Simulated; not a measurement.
**C11H14OZr: one molecule under many settings**

How do the results and run time of C11H14OZr respond when the settings are drawn wide?

Program: an electronic-structure code, Gaussian basis. Level of theory: the settings change from run to run. These are calculated values, not measurements.

1 further run of the same task is left out (for a known fault of the program).

**1. The relaxed structure**

An earlier PBE0-D4 in a triple-zeta def2 set relaxation fixed the geometry. Zr takes a core potential in def2 sets; no spin-orbit term is included.

SMILES `[CH3][Zr]12345678([OH])([C@H]9[C@@H]1[C@@H]2[C@@H]3[C@H]94)[C@H]1[C@@H]5[C@@H]6[C@@H]7[C@H]18`, 27 atoms, charge 0, spin multiplicity 1.

Atoms are counted from 1 here; the program's logs count them from 0.

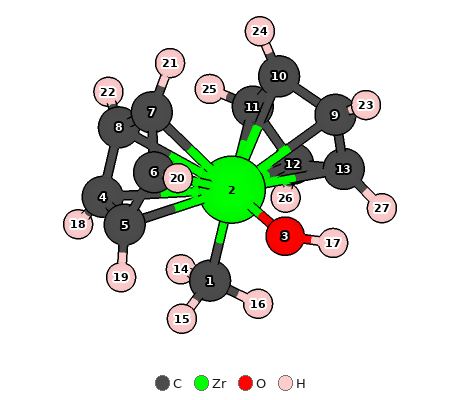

The structure; carbon dark grey, zirconium green, oxygen red, hydrogen pink; atoms are numbered from 1 in the order of the file.

**2. revPBE0/def2-TZVP**

Set apart from the defaults: charge +1, multiplicity 2, finite nuclei.

Contents of in.yaml:

```yaml
crystal:
  periodic: [false, false, false]
  atoms:
    - {symbol: C, position_ang: [-1.546252, -1.747739, 0.042872]}
    - {symbol: Zr, position_ang: [-0.207724, 0.073342, 0.337996]}
    - {symbol: O, position_ang: [-0.944964, 0.708502, 2.057720]}
    - {symbol: C, position_ang: [-1.419740, 0.592459, -1.844087]}
    - {symbol: C, position_ang: [-2.056071, 1.364350, -0.843983]}
    - {symbol: C, position_ang: [-1.141272, 2.326176, -0.386248]}
    - {symbol: C, position_ang: [0.073653, 2.137560, -1.076699]}
    - {symbol: C, position_ang: [-0.108750, 1.075109, -1.995533]}
    - {symbol: C, position_ang: [2.013950, -0.038971, 1.558549]}
    - {symbol: C, position_ang: [2.309783, 0.143635, 0.193822]}
    - {symbol: C, position_ang: [1.910491, -1.023136, -0.497807]}
    - {symbol: C, position_ang: [1.369945, -1.922016, 0.441694]}
    - {symbol: C, position_ang: [1.426971, -1.311977, 1.710804]}
    - {symbol: H, position_ang: [-1.342380, -2.333003, -0.859610]}
    - {symbol: H, position_ang: [-2.591257, -1.424390, -0.001420]}
    - {symbol: H, position_ang: [-1.444161, -2.420203, 0.901705]}
    - {symbol: H, position_ang: [-0.671821, 0.492997, 2.947849]}
    - {symbol: H, position_ang: [-1.862912, -0.227912, -2.387105]}
    - {symbol: H, position_ang: [-3.059321, 1.218013, -0.472530]}
    - {symbol: H, position_ang: [-1.314685, 3.033696, 0.410046]}
    - {symbol: H, position_ang: [0.970185, 2.726972, -0.953886]}
    - {symbol: H, position_ang: [0.631942, 0.699519, -2.685635]}
    - {symbol: H, position_ang: [2.184991, 0.682969, 2.343693]}
    - {symbol: H, position_ang: [2.772520, 1.015165, -0.243739]}
    - {symbol: H, position_ang: [2.008785, -1.199152, -1.558585]}
    - {symbol: H, position_ang: [0.970640, -2.900115, 0.225787]}
    - {symbol: H, position_ang: [1.067435, -1.741860, 2.634342]}
basis:
  gaussian: {orbitals: def2-TZVP, nuclear_model: gaussian}
total_charge: 1
magnetization: {spin_polarized: true, initial_magnetization: 1}
hamiltonian: {xc: {name: revPBE0}}
```

Started as:

```bash
$ dft run in.yaml --threads 11 --pin off --events-out ev --progress --plain --max-ram 110592MiB --backend cuda --devices 0, --max-vram 75GiB
```

Output:

```text
Functional definition: revPBE0
  name "revPBE0"
  cite "Zhang & Yang, Phys. Rev. Lett. 80, 890 (1998) doi:10.1103/PhysRevLett.80.890"
  cite "Adamo & Barone, J. Chem. Phys. 110, 6158 (1999) doi:10.1063/1.478522"
  cite "Perdew, Burke & Ernzerhof, Phys. Rev. Lett. 77, 3865 (1996) doi:10.1103/PhysRevLett.77.3865"
  parameter a = 0.25
  parameter kappa = 1.245
  parameter beta = 0.06672455060314922
  exchange = (1 - a)*pbe_x(kappa = kappa, mu = beta*pi^2/3) + a*exact_x
  correlation = pbe_c(beta = beta)
3146 factors; their error is unknown
mean field evaluation 1: about -14925.0827 eV, gradient 8.6e1 eV
mean field evaluation 2: about -14876.0002 eV, gradient 1.4e2 eV
mean field evaluation 4: about -14956.8204 eV, gradient 1.0e1 eV
mean field evaluation 8: about -14957.2654 eV, gradient 2.6e-1 eV
mean field evaluation 16: about -14957.2385 eV, gradient 6.2e-2 eV
mean field evaluation 32: about -14957.2387 eV, gradient 8.4e-4 eV
mean field evaluation 64: about -14957.2074 eV, gradient 2.2e0 eV
mean field -14957.23871176 eV, -549.6683842768 hartree, gradient 1.4e-5 eV, S^2 0.764615; 8 other end points of the search recorded, 0 dependent functions left out
reference -14957.23877245 eV, -549.6683865069 hartree; 50, 49 occupied and 446, 447 virtual orbitals, 3146 factors
Total energy: -14957.23877245 eV, -549.6683865069 hartree
```

Wall time 8 s (1 × H100 with 11 threads of AMD EPYC 7R13, shared host).

⟨S²⟩ 0.765.

**3. B3LYP5/cc-pVTZ-DK**

Options: atoms shaken by 0.03 Å, high accuracy.

Contents of in.yaml:

```yaml
crystal:
  periodic: [false, false, false]
  atoms:
    - {symbol: C, position_ang: [-1.560675, -1.759655, 0.067751]}
    - {symbol: Zr, position_ang: [-0.188611, 0.075457, 0.279587]}
    - {symbol: O, position_ang: [-0.996583, 0.706884, 2.068559]}
    - {symbol: C, position_ang: [-1.436053, 0.652083, -1.889269]}
    - {symbol: C, position_ang: [-2.070388, 1.352372, -0.860752]}
    - {symbol: C, position_ang: [-1.154874, 2.278413, -0.372636]}
    - {symbol: C, position_ang: [0.085506, 2.140709, -1.075074]}
    - {symbol: C, position_ang: [-0.092636, 1.063796, -1.957220]}
    - {symbol: C, position_ang: [1.966745, -0.031822, 1.582560]}
    - {symbol: C, position_ang: [2.308954, 0.167065, 0.189536]}
    - {symbol: C, position_ang: [1.928789, -1.053402, -0.463322]}
    - {symbol: C, position_ang: [1.366318, -1.915942, 0.448858]}
    - {symbol: C, position_ang: [1.399741, -1.310251, 1.753593]}
    - {symbol: H, position_ang: [-1.369457, -2.322377, -0.844957]}
    - {symbol: H, position_ang: [-2.555732, -1.433055, -0.000753]}
    - {symbol: H, position_ang: [-1.415543, -2.392365, 0.897290]}
    - {symbol: H, position_ang: [-0.689022, 0.485583, 2.937276]}
    - {symbol: H, position_ang: [-1.892662, -0.162472, -2.358689]}
    - {symbol: H, position_ang: [-3.100676, 1.194493, -0.489485]}
    - {symbol: H, position_ang: [-1.365659, 3.055944, 0.438217]}
    - {symbol: H, position_ang: [0.976677, 2.701705, -0.970288]}
    - {symbol: H, position_ang: [0.617246, 0.693182, -2.666734]}
    - {symbol: H, position_ang: [2.185110, 0.671863, 2.336148]}
    - {symbol: H, position_ang: [2.783852, 0.977131, -0.260899]}
    - {symbol: H, position_ang: [2.001223, -1.232665, -1.592937]}
    - {symbol: H, position_ang: [0.958608, -2.911467, 0.237224]}
    - {symbol: H, position_ang: [1.044866, -1.700263, 2.675092]}
basis:
  gaussian: {orbitals: cc-pVTZ-DK}
hamiltonian: {xc: {name: B3LYP5}}
accuracy: high
output: {forces: true}
```

Launched as before.

Output:

```text
Functional definition: B3LYP5
  name "B3LYP5"
  cite "Stephens, Devlin, Chabalowski & Frisch, J. Phys. Chem. 98, 11623 (1994) doi:10.1021/j100096a001"
  cite "Becke, Phys. Rev. A 38, 3098 (1988) doi:10.1103/PhysRevA.38.3098"
  cite "Lee, Yang & Parr, Phys. Rev. B 37, 785 (1988) doi:10.1103/PhysRevB.37.785"
  cite "Vosko, Wilk & Nusair, Can. J. Phys. 58, 1200 (1980) doi:10.1139/p80-159"
  parameter a0 = 0.2
  parameter ax = 0.72
  parameter ac = 0.81
  exchange = (1 - a0 - ax)*slater_x + ax*b88_x + a0*exact_x
  correlation = (1 - ac)*vwn5_c + ac*lyp_c
11497 factors; integrals over basis functions are off by at most 9.5e-8 eV
mean field evaluation 1: about -111565.7804 eV, gradient 1.3e2 eV
mean field evaluation 2: about -111479.6017 eV, gradient 2.4e2 eV
mean field evaluation 4: about -111599.0793 eV, gradient 2.0e1 eV
mean field evaluation 8: about -111599.9046 eV, gradient 6.8e-1 eV
mean field evaluation 16: about -111600.2474 eV, gradient 3.0e-3 eV
mean field -111600.24738025 eV, -4101.2334458595 hartree, gradient 2.3e-8 eV, S^2 0.000000; 0 other end points of the search recorded, 0 dependent functions left out
the calculation of the forces begins
reference -111600.24744827 eV, -4101.2334483594 hartree; 64, 64 occupied and 569, 569 virtual orbitals, 11497 factors
Total energy: -111600.24744827 eV, -4101.2334483594 hartree
Relativity: scalar
Atom 0 at    -1.560675    -1.759655     0.067751 Å, force     1.258048     0.500499    -1.299441 eV/Å
Atom 1 at    -0.188611     0.075457     0.279587 Å, force    -0.902587    -0.162235     1.978582 eV/Å
Atom 2 at    -0.996583     0.706884     2.068559 Å, force     0.156381    -0.008378    -1.370242 eV/Å
Atom 3 at    -1.436053     0.652083    -1.889269 Å, force     0.312582    -0.286544     0.628786 eV/Å
Atom 4 at    -2.070388     1.352372    -0.860752 Å, force    -1.159343     0.249192     0.285813 eV/Å
Atom 5 at    -1.154874     2.278413    -0.372636 Å, force     0.431872     2.759318     1.385191 eV/Å
Atom 6 at     0.085506     2.140709    -1.075074 Å, force    -1.264783    -0.255710     0.520294 eV/Å
Atom 7 at    -0.092636     1.063796    -1.957220 Å, force    -0.341702     0.155575    -1.321029 eV/Å
Atom 8 at     1.966745    -0.031822     1.582560 Å, force     0.791123    -0.196687    -1.443554 eV/Å
Atom 9 at     2.308954     0.167065     0.189536 Å, force    -1.084199    -2.390953     1.544280 eV/Å
Atom 10 at     1.928789    -1.053402    -0.463322 Å, force     0.698339     1.004169    -2.710954 eV/Å
Atom 11 at     1.366318    -1.915942     0.448858 Å, force    -0.581606    -1.521543     1.444680 eV/Å
Atom 12 at     1.399741    -1.310251     1.753593 Å, force     0.456662     0.531758    -1.551751 eV/Å
Atom 13 at    -1.369457    -2.322377    -0.844957 Å, force     0.122768    -0.216205    -0.088226 eV/Å
Atom 14 at    -2.555732    -1.433055    -0.000753 Å, force    -1.487693     0.449078     0.160388 eV/Å
Atom 15 at    -1.415543    -2.392365     0.897290 Å, force     0.030829    -0.825815     1.055613 eV/Å
Atom 16 at    -0.689022     0.485583     2.937276 Å, force     0.206576    -0.186437     0.477280 eV/Å
Atom 17 at    -1.892662    -0.162472    -2.358689 Å, force    -0.311226    -0.965359    -0.910377 eV/Å
Atom 18 at    -3.100676     1.194493    -0.489485 Å, force     0.905110     0.154769    -0.340395 eV/Å
Atom 19 at    -1.365659     3.055944     0.438217 Å, force     0.419350    -1.419757    -1.278846 eV/Å
Atom 20 at     0.976677     2.701705    -0.970288 Å, force     0.473913     0.481319     0.247895 eV/Å
Atom 21 at     0.617246     0.693182    -2.666734 Å, force     0.269395    -0.063533    -0.149910 eV/Å
Atom 22 at     2.185110     0.671863     2.336148 Å, force    -0.004755     0.612301     0.745525 eV/Å
Atom 23 at     2.783852     0.977131    -0.260899 Å, force     0.601029     1.134730    -0.425876 eV/Å
Atom 24 at     2.001223    -1.232665    -1.592937 Å, force    -0.029562     0.206162     1.949649 eV/Å
Atom 25 at     0.958608    -2.911467     0.237224 Å, force     0.291411     0.619360     0.077730 eV/Å
Atom 26 at     1.044866    -1.700263     2.675092 Å, force    -0.257932    -0.359072     0.388893 eV/Å
Dipole moment:     0.458252     0.080178    -0.115187 e Å
```

It took 20 s on 1 × H100 with 11 threads of AMD EPYC 7R13, shared host; peak host memory 3.6 GiB.

Largest force 3.118 eV/Å, dipole 2.30 D.

**4. wB97X-V/x2c-TZVPPall**

Options: multiplicity 3, atoms shaken by 0.08 Å.

Contents of in.yaml:

```yaml
crystal:
  periodic: [false, false, false]
  atoms:
    - {symbol: C, position_ang: [-1.469541, -1.759119, 0.167785]}
    - {symbol: Zr, position_ang: [-0.093938, -0.095543, 0.346417]}
    - {symbol: O, position_ang: [-0.921522, 0.681822, 1.936519]}
    - {symbol: C, position_ang: [-1.305908, 0.670328, -1.818741]}
    - {symbol: C, position_ang: [-2.063323, 1.396458, -0.763624]}
    - {symbol: C, position_ang: [-1.172039, 2.424648, -0.447583]}
    - {symbol: C, position_ang: [0.078431, 2.226707, -1.076757]}
    - {symbol: C, position_ang: [-0.085464, 1.086220, -2.132513]}
    - {symbol: C, position_ang: [2.092348, 0.063351, 1.560644]}
    - {symbol: C, position_ang: [2.394298, 0.113893, 0.184347]}
    - {symbol: C, position_ang: [1.789734, -1.035624, -0.522567]}
    - {symbol: C, position_ang: [1.279976, -2.008423, 0.362797]}
    - {symbol: C, position_ang: [1.509538, -1.260285, 1.795568]}
    - {symbol: H, position_ang: [-1.310491, -2.241832, -0.884634]}
    - {symbol: H, position_ang: [-2.674994, -1.422854, -0.086490]}
    - {symbol: H, position_ang: [-1.432655, -2.279475, 0.925494]}
    - {symbol: H, position_ang: [-0.739656, 0.415951, 3.032425]}
    - {symbol: H, position_ang: [-1.780408, -0.169886, -2.463176]}
    - {symbol: H, position_ang: [-3.185503, 1.012293, -0.489695]}
    - {symbol: H, position_ang: [-1.273334, 2.972173, 0.382350]}
    - {symbol: H, position_ang: [0.951477, 2.731696, -0.905214]}
    - {symbol: H, position_ang: [0.588239, 0.727601, -2.602653]}
    - {symbol: H, position_ang: [2.169621, 0.598301, 2.362942]}
    - {symbol: H, position_ang: [2.840953, 0.952550, -0.255280]}
    - {symbol: H, position_ang: [1.923446, -1.218978, -1.524476]}
    - {symbol: H, position_ang: [1.068063, -3.033911, 0.138802]}
    - {symbol: H, position_ang: [1.053654, -1.780912, 2.704787]}
basis:
  gaussian: {orbitals: x2c-TZVPPall}
magnetization: {spin_polarized: true, initial_magnetization: 2}
hamiltonian: {xc: {name: wB97X-V}}
```

Launched as before.

Output:

```text
Functional definition: wB97X-V
  name "wB97X-V"
  cite "Mardirossian & Head-Gordon, Phys. Chem. Chem. Phys. 16, 9904 (2014) doi:10.1039/C3CP54374A"
  cite "Becke, J. Chem. Phys. 107, 8554 (1997) doi:10.1063/1.475007"
  cite "Vydrov & Van Voorhis, J. Chem. Phys. 133, 244103 (2010) doi:10.1063/1.3521275"
  parameter omega = 0.3/bohr
  parameter cx = 0.167
  parameter cx1 = 0.603
  parameter cx2 = 1.194
  parameter css0 = 0.556
  parameter css1 = -0.257
  parameter cos0 = 1.219
  parameter cos1 = -1.850
  parameter b = 6.0
  parameter c = 0.01
  exchange = spin_sum(e_x_unif_sr(omega)*poly(b97_u_x, 1 - cx, cx1, cx2)) + cx*exact_x_sr(omega) + exact_x_lr(omega)
  correlation = spin_sum(e_c_pw_same_spin*poly(b97_u_same, css0, css1))
      + integral(e_c_pw_opposite_spin*poly(b97_u_opposite, cos0, cos1)) + vv10(b, c)
3549 factors; their error is unknown
840 factors; integrals over basis functions are off by at most 5.0e-6 eV
mean field evaluation 1: about -111576.1931 eV, gradient 6.3e1 eV
mean field evaluation 2: about -111577.3379 eV, gradient 6.5e1 eV
mean field evaluation 4: about -111593.4905 eV, gradient 3.9e0 eV
mean field evaluation 8: about -111593.6125 eV, gradient 4.1e-1 eV
mean field evaluation 16: about -111593.8798 eV, gradient 6.2e-1 eV
mean field evaluation 32: about -111593.7092 eV, gradient 1.0e0 eV
mean field -111593.88213609 eV, -4100.9995274514 hartree, gradient 1.2e-5 eV, S^2 2.020659; 6 other end points of the search recorded, 0 dependent functions left out
reference -111593.88213252 eV, -4100.9995273200 hartree; 65, 63 occupied and 582, 584 virtual orbitals, 3549 factors
Total energy: -111593.88213252 eV, -4100.9995273200 hartree
Relativity: scalar
```

Wall time 15 s (1 × H100 with 11 threads of AMD EPYC 7R13, shared host).

⟨S²⟩ 2.021.

**5. HF/def2-TZVPP**

This run has relativity set to scalar, high accuracy.

Contents of in.yaml:

```yaml
crystal:
  periodic: [false, false, false]
  atoms:
    - {symbol: C, position_ang: [-1.546252, -1.747739, 0.042872]}
    - {symbol: Zr, position_ang: [-0.207724, 0.073342, 0.337996]}
    - {symbol: O, position_ang: [-0.944964, 0.708502, 2.057720]}
    - {symbol: C, position_ang: [-1.419740, 0.592459, -1.844087]}
    - {symbol: C, position_ang: [-2.056071, 1.364350, -0.843983]}
    - {symbol: C, position_ang: [-1.141272, 2.326176, -0.386248]}
    - {symbol: C, position_ang: [0.073653, 2.137560, -1.076699]}
    - {symbol: C, position_ang: [-0.108750, 1.075109, -1.995533]}
    - {symbol: C, position_ang: [2.013950, -0.038971, 1.558549]}
    - {symbol: C, position_ang: [2.309783, 0.143635, 0.193822]}
    - {symbol: C, position_ang: [1.910491, -1.023136, -0.497807]}
    - {symbol: C, position_ang: [1.369945, -1.922016, 0.441694]}
    - {symbol: C, position_ang: [1.426971, -1.311977, 1.710804]}
    - {symbol: H, position_ang: [-1.342380, -2.333003, -0.859610]}
    - {symbol: H, position_ang: [-2.591257, -1.424390, -0.001420]}
    - {symbol: H, position_ang: [-1.444161, -2.420203, 0.901705]}
    - {symbol: H, position_ang: [-0.671821, 0.492997, 2.947849]}
    - {symbol: H, position_ang: [-1.862912, -0.227912, -2.387105]}
    - {symbol: H, position_ang: [-3.059321, 1.218013, -0.472530]}
    - {symbol: H, position_ang: [-1.314685, 3.033696, 0.410046]}
    - {symbol: H, position_ang: [0.970185, 2.726972, -0.953886]}
    - {symbol: H, position_ang: [0.631942, 0.699519, -2.685635]}
    - {symbol: H, position_ang: [2.184991, 0.682969, 2.343693]}
    - {symbol: H, position_ang: [2.772520, 1.015165, -0.243739]}
    - {symbol: H, position_ang: [2.008785, -1.199152, -1.558585]}
    - {symbol: H, position_ang: [0.970640, -2.900115, 0.225787]}
    - {symbol: H, position_ang: [1.067435, -1.741860, 2.634342]}
basis:
  gaussian: {orbitals: def2-TZVPP}
hamiltonian: {xc: {name: HF}, pseudopotentials: {relativity: scalar}}
accuracy: high
output: {forces: true}
```

The command is unchanged.

Output:

```text
Functional definition: HF
  name "HF"
  cite "Fock, Z. Phys. 61, 126 (1930) doi:10.1007/BF01340294"
  parent pbe
  exchange = exact_x
  correlation = 0
11266 factors; integrals over basis functions are off by at most 1.3e-7 eV
mean field evaluation 1: about -14859.3493 eV, gradient 7.4e1 eV
mean field evaluation 2: about -14860.1313 eV, gradient 7.4e1 eV
mean field evaluation 4: about -14872.9522 eV, gradient 8.6e0 eV
mean field evaluation 8: about -14873.1774 eV, gradient 6.1e-1 eV
mean field evaluation 16: about -14873.1790 eV, gradient 1.1e-6 eV
mean field -14873.17898821 eV, -546.5792464141 hartree, gradient 2.2e-8 eV, S^2 0.000000; 0 other end points of the search recorded, 0 dependent functions left out
the calculation of the forces begins
reference -14873.17898821 eV, -546.5792464141 hartree; 50, 50 occupied and 574, 574 virtual orbitals, 11266 factors
Total energy: -14873.17898821 eV, -546.5792464141 hartree
Relativity: scalar
Atom 0 at    -1.546252    -1.747739     0.042872 Å, force    -0.402493    -0.416732     0.028281 eV/Å
Atom 1 at    -0.207724     0.073342     0.337996 Å, force    -0.417590    -0.138052     0.171811 eV/Å
Atom 2 at    -0.944964     0.708502     2.057720 Å, force     0.314527    -0.199015     1.411079 eV/Å
Atom 3 at    -1.419740     0.592459    -1.844087 Å, force     0.016457     0.208974    -0.236421 eV/Å
Atom 4 at    -2.056071     1.364350    -0.843983 Å, force    -0.063364     0.146601    -0.060906 eV/Å
Atom 5 at    -1.141272     2.326176    -0.386248 Å, force    -0.045916     0.119392    -0.140273 eV/Å
Atom 6 at     0.073653     2.137560    -1.076699 Å, force    -0.083486     0.249164    -0.103887 eV/Å
Atom 7 at    -0.108750     1.075109    -1.995533 Å, force    -0.142161     0.051402    -0.177718 eV/Å
Atom 8 at     2.013950    -0.038971     1.558549 Å, force     0.239462    -0.027810    -0.029572 eV/Å
Atom 9 at     2.309783     0.143635     0.193822 Å, force     0.260988    -0.058770     0.126647 eV/Å
Atom 10 at     1.910491    -1.023136    -0.497807 Å, force     0.175703    -0.162647     0.023402 eV/Å
Atom 11 at     1.369945    -1.922016     0.441694 Å, force     0.328077    -0.075042     0.050127 eV/Å
Atom 12 at     1.426971    -1.311977     1.710804 Å, force     0.153212    -0.123666     0.017843 eV/Å
Atom 13 at    -1.342380    -2.333003    -0.859610 Å, force    -0.085929     0.109111     0.231799 eV/Å
Atom 14 at    -2.591257    -1.424390    -0.001420 Å, force     0.237852    -0.180151     0.023399 eV/Å
Atom 15 at    -1.444161    -2.420203     0.901705 Å, force    -0.104800     0.120880    -0.240258 eV/Å
Atom 16 at    -0.671821     0.492997     2.947849 Å, force    -0.427252     0.299179    -1.053110 eV/Å
Atom 17 at    -1.862912    -0.227912    -2.387105 Å, force     0.179496     0.331570     0.205262 eV/Å
Atom 18 at    -3.059321     1.218013    -0.472530 Å, force     0.384199     0.064989    -0.147852 eV/Å
Atom 19 at    -1.314685     3.033696     0.410046 Å, force     0.062082    -0.262969    -0.323387 eV/Å
Atom 20 at     0.970185     2.726972    -0.953886 Å, force    -0.357817    -0.203094    -0.064021 eV/Å
Atom 21 at     0.631942     0.699519    -2.685635 Å, force    -0.301775     0.161425     0.244773 eV/Å
Atom 22 at     2.184991     0.682969     2.343693 Å, force    -0.056841    -0.278027    -0.291430 eV/Å
Atom 23 at     2.772520     1.015165    -0.243739 Å, force    -0.155383    -0.351337     0.179838 eV/Å
Atom 24 at     2.008785    -1.199152    -1.558585 Å, force    -0.015950     0.050357     0.412925 eV/Å
Atom 25 at     0.970640    -2.900115     0.225787 Å, force     0.169068     0.399690     0.088863 eV/Å
Atom 26 at     1.067435    -1.741860     2.634342 Å, force     0.139633     0.164579    -0.347216 eV/Å
Dipole moment:     0.475199     0.096553    -0.035820 e Å
```

Run time: 12 s. Hardware: 1 × H100 with 11 threads of AMD EPYC 7R13, shared host; peak host memory 3.2 GiB.

Largest force 1.459 eV/Å, dipole 2.34 D.

[end of part 1 of 2]
